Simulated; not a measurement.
# V_N-V_Al in AlN (F-43m), charge −2, part 2 of 2

Aim: the structure, spin and electronic states of V_N-V_Al in AlN (F-43m) with charge −2. The model is a cell of 54 host atoms with 1 N and 1 Al taken out.

Plane-wave PAW DFT, r2SCAN and PBEsol; relaxation and single points of a defect supercell at fixed charge in a uniform background.

So far: Starting point; Relaxing the atoms, r2SCAN.

## 3. Levels and charges at this geometry

Level of this step: plane-wave PAW DFT, r2SCAN; single point of a charged defect supercell on the structure relaxed with r2SCAN; PAW set soft_1.

The relaxed structure is kept and the sampling changed to a 2×2×2 shifted mesh. This run also reports how far each state near the gap is spread.

The sampling is now a 2×2×2 shifted mesh.

File qm2.point/input.yaml:

```yaml
crystal:
  checkpoint: "../qm2.relax.run"
  host: checkpoint
total_charge: -2
basis:
  ecutwfc: 500
  xc_grid: 2
hamiltonian:
  xc: r2scan
  pseudopotentials: { kind: paw, paw: { folder: soft_1 } }
kpoints:
  mp_grid: { grid: [2, 2, 2], shift: [0.5, 0.5, 0.5] }
scf:
  occupations: { method: fermi_dirac, width: 0.01 }
  max_iter: 80
output:
  forces: true
  eigenvalues: true
  charged_corrections:
    epsilon: 4.64
    static_epsilon: 8.51
    defect_position: [0.375, 0.375, 0.541667]
  eigenstates: { localisation: true }
  populations: true
checkpoint:
  read: "../qm2.relax.run"
  write: "../qm2.point.run"
  compress: false
  write_wavefunctions: false
  write_every: 100000
```

Started as:

```sh
$ dft run input.yaml --threads 4 --pin off --max-ram 7536MiB --backend cpu --events-out ev --progress --plain --runs-dir out
```

Numbers of over 12 decimals in the logs are rounded to 6 here.

Output:

```text
[...]
crystal.checkpoint: the structure is that of <dir>, a `relax` run, at its step 7: its result, under r2scan at a charge of -2 e; 52 atoms read, 0 with a starting moment; crystal.structure_sha256 for this input is
[...]
Crystal: 52 atoms, lattice volume = 563.102 Å³
Basis set: ecut = 500 eV, 14331 PW (Γ), exchange–correlation on 144×144×144 points (8 copies of the dense FFT grid, shifted against one another)
Bands: 157, of which v1, the nominal top of the filled ones, is band 105 counted from 1 (104 counted from 0)
Symmetry: 1 space group operations
[...]
k-points: 4 of 8 (time reversal used)
[...]
SCF iter   7: F=-24115.658920 eV  HF=-24115.658920 eV  |F-HF|=4.29e-8  |Δ(HF+E_count)|=   1.02e-7  Δρ=3.82e-6  dr2=8.31e-8  dr2_τ=1.15e-8  ethr=4.76e-11  ⟨swp⟩=12.5  Hψ=3131  notcnv=0
SCF 1 converged in 7 iterations: F = -24115.658920 eV  dr2 = 8.31e-8
[...]
SCF converged after 7 iterations
Free energy (F): -24115.658920 eV
[...]
Internal energy: -24115.658920 eV  (E = F + TS)
E sigma→0 (E₀):  -24115.658920 eV
Fermi energy:    9.172707 eV
[...]
--- Forces (eV/Å), atoms counted from 1 ---
  atom   1  Al     0.04416422     0.04523479     0.05356098
  atom   2  N     -0.02978516    -0.02896810    -0.07426367
  [... 8 atoms left out ...]
  atom  11  Al     0.08371791     0.07128141     0.03452810
  atom  12  N     -0.10781368     0.01369874     0.03763721
  [... 4 atoms left out ...]
  atom  17  Al     0.01428969     0.03714830     0.00428911
  [... 5 atoms left out ...]
  atom  23  Al     0.07133707     0.08162134     0.03226132
  atom  24  N      0.01608750    -0.11067416     0.03585924
  [... 2 atoms left out ...]
  atom  27  Al    -0.01203403    -0.01625410     0.09432875
  atom  28  N     -0.14860097    -0.15012742    -0.11806561
  [... 2 atoms left out ...]
  atom  31  Al    -0.08326883     0.00447718     0.02136981
  [... 7 atoms left out ...]
  atom  39  Al     0.03631591     0.01671394     0.00616448
  [... 3 atoms left out ...]
  atom  43  Al     0.00764164    -0.08670027     0.02340515
  [... 9 atoms left out ...]
  max |Σ_I F_I| component: 1.26e-2 eV/Å
--- Charged-cell corrections in eV (Makov–Payne, q = -2.000 e, ε = 4.640 of the electrons, 8.510 with the ions) ---
[...]
E_corr1          = +2.170906  (monopole, q²α_M/2εL)
  F Makov-Payne    = n/a  (the rows are of the electrons' constant alone; dft place-levels tells what screens the charge)
[...]
--- Band table (eV) ---
[...]
[... further k-points left out ...]
--- Löwdin populations: 52 sites ---
  site symbol       q [e]
     0     Al      1.9097
     1      N      6.0653
  [... 8 atoms left out ...]
    10     Al      1.9206
    11      N      6.1003
  [... 4 atoms left out ...]
    16     Al      1.9214
  [... 5 atoms left out ...]
    22     Al      1.9205
    23      N      6.1004
  [... 2 atoms left out ...]
    26     Al      2.1487
    27      N      6.1046
  [... 2 atoms left out ...]
    30     Al      2.1502
  [... 7 atoms left out ...]
    38     Al      1.9213
  [... 3 atoms left out ...]
    42     Al      2.1500
  [... 9 atoms left out ...]
  spilling = 0.008554 (of n_electrons = 210.000000)
```

It took 69 s on 4 threads of Arm Neoverse N1, shared host; peak memory 2.4 GiB.

In the SCF lines HF is the Harris–Foulkes energy and dr2 the Hartree energy of the density residual, in eV; the loop may stop once dr2 is under the threshold and the program's other checks hold. Hψ counts applications of the Hamiltonian.

Under r2SCAN at a 2×2×2 shifted mesh the largest force component on this structure is 0.15 eV/Å, so it isn't at rest in these settings.

From eigenstates.tsv, first k-point; energies on the run's zero. The participation number counts the atoms that a state is spread over, of 52; bands count from 0.

| spin | band | energy (eV) | occupation | participation | largest share on | share |
| --- | --- | --- | --- | --- | --- | --- |
| both | 99 | 6.118 | 2.00 | 15.3 | N28 | 0.20 |
| both | 100 | 6.214 | 2.00 | 11.1 | N28 | 0.24 |
| both | 101 | 6.417 | 2.00 | 7.3 | N28 | 0.21 |
| both | 102 | 6.957 | 2.00 | 10.7 | Al31 | 0.16 |
| both | 103 | 7.717 | 2.00 | 3.7 | N28 | 0.49 |
| both | 104 | 7.870 | 2.00 | 3.8 | N12 | 0.36 |
| both | 105 | 10.793 | 0.00 | 16.0 | Al31 | 0.13 |
| both | 106 | 11.119 | 0.00 | 16.4 | Al27 | 0.14 |
| both | 107 | 11.360 | 0.00 | 46.6 | Al3 | 0.03 |
| both | 108 | 11.553 | 0.00 | 43.5 | Al27 | 0.05 |
| both | 109 | 11.556 | 0.00 | 39.7 | Al31 | 0.06 |

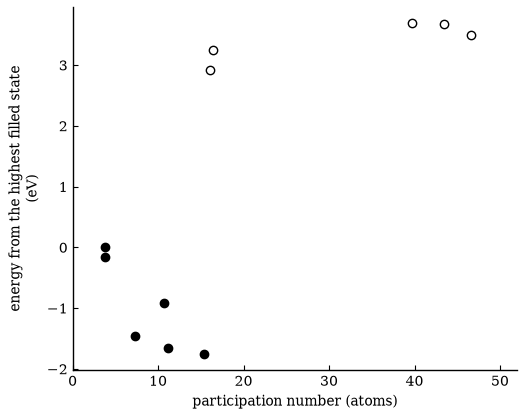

States next to the filling edge at the first k-point: energy against spread. Filled marks are occupied, open marks empty.

Under r2SCAN at the first k-point of a 2×2×2 shifted mesh, the highest filled state is spread over 4 of 52 atoms, and the lowest empty one, 2.92 eV above it, is spread over 16 of 52 atoms.

Valence electrons by atom (Löwdin), nearest atoms first, with the excess over far atoms of the same element, which can also hold differences between inequivalent host sites (the log counts sites from 0):

| atom | distance from the centre (Å) | electrons | excess |
| --- | --- | --- | --- |
| Al27 | 2.33 | 2.149 | 0.237 |
| Al31 | 2.35 | 2.150 | 0.239 |
| Al43 | 2.35 | 2.150 | 0.239 |
| N12 | 2.52 | 6.100 | 0.035 |
| N24 | 2.52 | 6.100 | 0.035 |
| N28 | 2.55 | 6.105 | 0.039 |
| Al11 | 3.19 | 1.921 | 0.009 |
| Al23 | 3.19 | 1.921 | 0.009 |

## 4. Single point, PBEsol

PBEsol on the same structure is run to see how far the result rests on the functional, though not on the errors that semilocal functionals share.

File qm2.pbesol/input.yaml:

```yaml
crystal:
  checkpoint: "../qm2.relax.run"
  host: checkpoint
total_charge: -2
basis:
  ecutwfc: 420
  xc_grid: 2
hamiltonian:
  xc: pbesol
  pseudopotentials: { kind: paw, paw: { folder: soft_1 }, xc_functional: pbe }
kpoints:
  mp_grid: { grid: [2, 2, 2], shift: [0.5, 0.5, 0.5] }
scf:
  occupations: { method: fermi_dirac, width: 0.01 }
  max_iter: 80
output:
  forces: true
  eigenvalues: true
  charged_corrections:
    epsilon: 4.64
    static_epsilon: 8.51
    defect_position: [0.375, 0.375, 0.541667]
checkpoint:
  write: "../qm2.pbesol.run"
  compress: false
  write_wavefunctions: false
  write_every: 100000
```

Output:

```text
[...]
Crystal: 52 atoms, lattice volume = 563.102 Å³
Basis set: ecut = 420 eV, 10969 PW (Γ), exchange–correlation on 128×128×128 points (8 copies of the dense FFT grid, shifted against one another)
Bands: 157, of which v1, the nominal top of the filled ones, is band 105 counted from 1 (104 counted from 0)
Symmetry: 1 space group operations
[...]
k-points: 4 of 8 (time reversal used)
[...]
SCF iter   1: F=—  HF=-23560.722558 eV  |F-HF|=—  |Δ(HF+E_count)|=         —  Δρ=1.18e-1  dr2=9.87e1  ethr=3.10e-3  ⟨swp⟩=6.0  Hψ=2743  notcnv=0  defer=90
[...]
SCF iter   5: F=—  HF=-23530.531993 eV  |F-HF|=—  |Δ(HF+E_count)|=   1.03e-2  Δρ=1.13e-3  dr2=5.18e-3  ethr=2.98e-5  ⟨swp⟩=2.0  Hψ=906  notcnv=0  defer=46
[...]
atom   1  Al     0.04450290     0.04524906     0.04099855
  atom   2  N     -0.02752076    -0.02679487    -0.04980293
  [... 8 atoms left out ...]
  atom  11  Al     0.02969822     0.02073604    -0.00731331
  atom  12  N     -0.20047858     0.11535908     0.13185601
  [... 4 atoms left out ...]
  atom  17  Al     0.05355403    -0.01236981     0.05646778
  [... 5 atoms left out ...]
  atom  23  Al     0.02096984     0.02753039    -0.00943976
  atom  24  N      0.11769252    -0.20307664     0.13004862
  [... 2 atoms left out ...]
  atom  27  Al     0.05931884     0.05513450     0.14155707
  atom  28  N     -0.23064149    -0.23197810    -0.21051201
  [... 2 atoms left out ...]
  atom  31  Al    -0.13287839     0.07379999    -0.04999292
  [... 7 atoms left out ...]
  atom  39  Al    -0.01321543     0.05586123     0.05846208
  [... 3 atoms left out ...]
  atom  43  Al     0.07681310    -0.13623738    -0.04785049
  [... 9 atoms left out ...]
  max |Σ_I F_I| component: 1.21e-5 eV/Å
[...]
E_corr1          = +2.170906  (monopole, q²α_M/2εL)
[...]
--- Band table (eV) ---
[...]
[... further k-points left out ...]
[key lines of the parts left out:]
SCF converged after 11 iterations
Free energy (F): -23530.533377 eV
Fermi energy:    8.964180 eV
```

Elapsed: 35 s, on 4 threads; peak memory 1.8 GiB.

Under PBEsol at a 2×2×2 shifted mesh the largest force component on this structure is 0.23 eV/Å, so it isn't at rest in these settings. Filled and empty levels lie 2.04 eV apart.

From the caveats of place-levels on the r2SCAN run of this state at a 2×2×2 shifted mesh, each cut to its opening words:

- charge −2: it parts from the run at its places by a charge that spreads by about 1.4 Å along one vector (1.3 Å or more is wide), by its potential at epsilon 4.64, taken [...]
- charge −2: its alignment with the host at atomic sites is doubtful: the mean over the far sites moves by +0.0551 eV from their farther parts to their nearer, more than [...]
- charge −2: the far atoms show a dipole or second moment of the defect's charge, for which the correction takes or leaves out 1.074 eV: further moments aren't read, and [...]
- charge −2: its displacements don't fall off away from the defect: farther atoms stand 0.016 Å off the host's places

## 5. Summary of results

```
charge                                                                 : −2
total moment                                                           : none, the run has no spin polarisation
energy gained in the first finished relaxation of this state as set up : 2.55 eV, from the randomly displaced start
largest displacement from the ideal sites (r2SCAN)                     : 0.18 Å
atoms nearest to the centre (r2SCAN)                                   : Al 2.33, Al 2.35, Al 2.35, N 2.52, N 2.52, N 2.55 Å
highest filled state at the first k-point                              : spread over 4 of 52 atoms
lowest empty state at the first k-point                                : 2.92 eV above it, spread over 16 of 52 atoms
```

At charge −2 the cell relaxes by 2.55 eV from its start (a figure that depends in part on that start) in its first finished relaxation; after the last one (r2SCAN) atoms stand up to 0.18 Å from the ideal sites; at the first k-point the highest filled state is spread over 4 of 52 atoms and the lowest empty one lies 2.92 eV above it. place-levels (r2SCAN) holds charge −2 at 0 μB (lowest) and 2 μB (2.42 eV over the lowest), and puts (−1/−2) at 2.45 eV above the valence top, with a gap of 3.92 eV. The energy fell by 2.552 eV from the randomly displaced start; against the sites as typed, N28 ends farthest off, by 0.18 Å, once the mean shift is taken out. Under r2SCAN at a 2×2×2 shifted mesh the largest force component on this structure is 0.15 eV/Å, so it isn't at rest in these settings. Against a neutral run at the same places, place-levels reads the difference in charge as wide (1.36 Å where it is widest against the cell, wide from 1.31 Å); the carrier so read can be that of either run. What this leaves open: r2SCAN makes the gap too small and tends to spread out bound carriers; force components of up to 0.15 eV/Å remain in a run at the final settings.

[Logs are printed without paths, hosts, clocks, repeated set-up lines and the standing remarks that a program may print on its own settings, such as how far it seeks lower states.]

[Hosts, paths, dates, database ids (printed as entryN), source tags and the programs' standing remarks are cut or masked in the printed files.]

[A defect's name tells the site on which it was built; relaxed atoms can leave that site.]

[For some hosts the program warned that the k-mesh of the response run may be too coarse for force constants and the static dielectric constant; such warnings are not shown here.]
